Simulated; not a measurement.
# Run report: Ru⁺, atomic calculation

Ru⁺ (Z = 44, 43 electrons) in the configuration [Kr] 4d7 (open shells shared over both j by 2j + 1). Computed at this level: Dirac Kohn-Sham, PBE, spin-unpolarised, spherical densities, finite nucleus (the in-house radial solver).

**Key numbers**

- outcome: converged
- total energy: −4531.1968 hartree
- kinetic energy: 4715.0700 hartree
- electron–nucleus energy: −10950.0061 hartree
- Hartree energy: 1837.2379 hartree
- exchange–correlation energy: −133.498492 hartree
- radius at density 0.001 e/bohr³: 3.83 bohr
- SCF iterations: 14
- hardware: 1 CPU thread, shared host

**Input**
```
Z 44
configuration [Kr] 4d7 5s0 5p0
relativity Dirac
functional pbe,pbe
spin unpolarised
j_filling average
nucleus finite rms 4.4809 fm
c 137.035999084
```

Energies in input and log are in hartree, lengths in bohr (the nuclear radius in fm).

**The program's output**
```
1s1/2   1   2.0000        -806.01095956
2s1/2   1   2.0000        -116.09070122
2p1/2   1   2.0000        -107.29029993
2p3/2   1   4.0000        -102.47885517
3s1/2   1   2.0000         -20.66629665
3p1/2   1   2.0000         -17.25183083
3p3/2   1   4.0000         -16.43552580
3d3/2   1   4.0000         -10.39235986
3d5/2   1   6.0000         -10.23333502
4s1/2   1   2.0000          -3.07693937
4p1/2   1   2.0000          -2.06319947
4p3/2   1   4.0000          -1.93937566
4d3/2   1   2.8000          -0.46831000
4d5/2   1   4.2000          -0.45610890
5s1/2   1   0.0000          -0.38566112
5p1/2   1   0.0000          -0.23019970
5p3/2   1   0.0000          -0.22248851
Etot -4531.196779544819
Ekin 4715.069954663927
Encl -10950.006101652543
Eh 1837.2378598345554
Exc -133.49849239075843
err 6.1441578214233196e-09
it 14
```

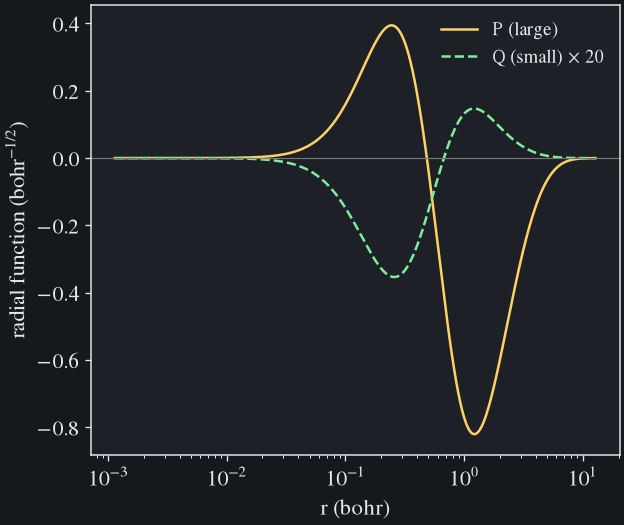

Fig. 1: The large and small radial components of one occupied spinor. It is 4d5/2. The spinor has κ = −3: the large component has l = 2 and 1 radial node (r = 0.485 bohr), the small one has l = 3. The small component carries 0.015 % of the norm; ⟨r⟩ = 1.65 bohr and the eigenvalue is −12.4 eV. The nodes of P give n − l − 1 and its extent picks the shell; Q has as many nodes as P for κ < 0 and one more for κ > 0.

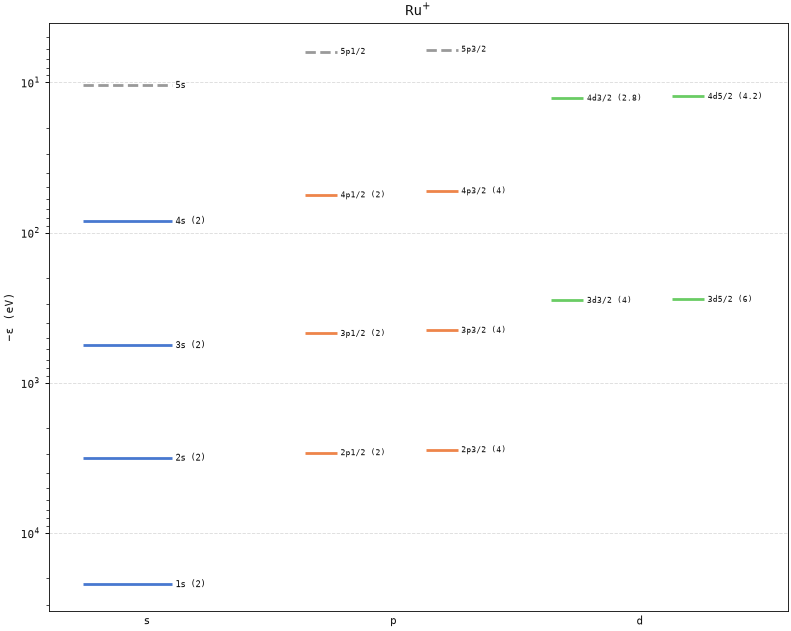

Fig. 2: The occupied levels and a few empty ones, on a logarithmic scale of binding energy, are drawn by angular momentum (occupations in brackets, the lower j at the left of each column, empty levels dashed). The highest occupied level is 4d5/2 at −12.4 eV. The highest 4 occupied levels, from the top down, are 4d5/2 (−12.4 eV), 4d3/2 (−12.7 eV), 4p3/2 (−52.8 eV), 4p1/2 (−56.1 eV). The lowest empty level drawn is 5s at −10.5 eV. Spin-orbit splittings: 5p 0.210 eV, 4d 0.332 eV, 4p 3.37 eV, 3d 4.33 eV. The semi-empirical ionisation energy (NIST) is 16.8 eV; minus the highest level, 12.4 eV, lies 26 % below it, as is usual for a semilocal functional, whose potential decays too fast.

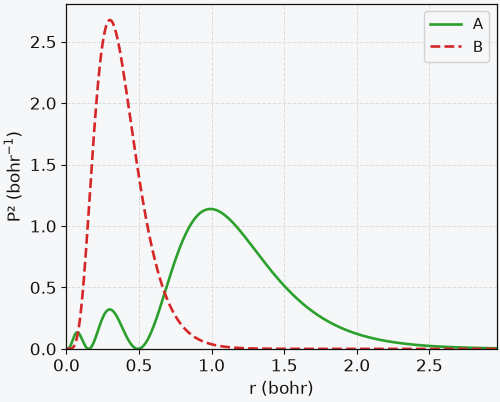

Fig. 3: The radial probability densities P² (large components) of 3d3/2 and 4p3/2. A is 4p3/2; B is 3d3/2. 3d3/2: outer maximum at 0.300 bohr, ⟨r⟩ = 0.382 bohr, 0 nodes, eigenvalue −282.8 eV; 4p3/2: outer maximum at 0.992 bohr, ⟨r⟩ = 1.14 bohr, 2 nodes, eigenvalue −52.8 eV.

Run time: the run behind this took 0.13 s of wall time on one thread (processor not recorded).
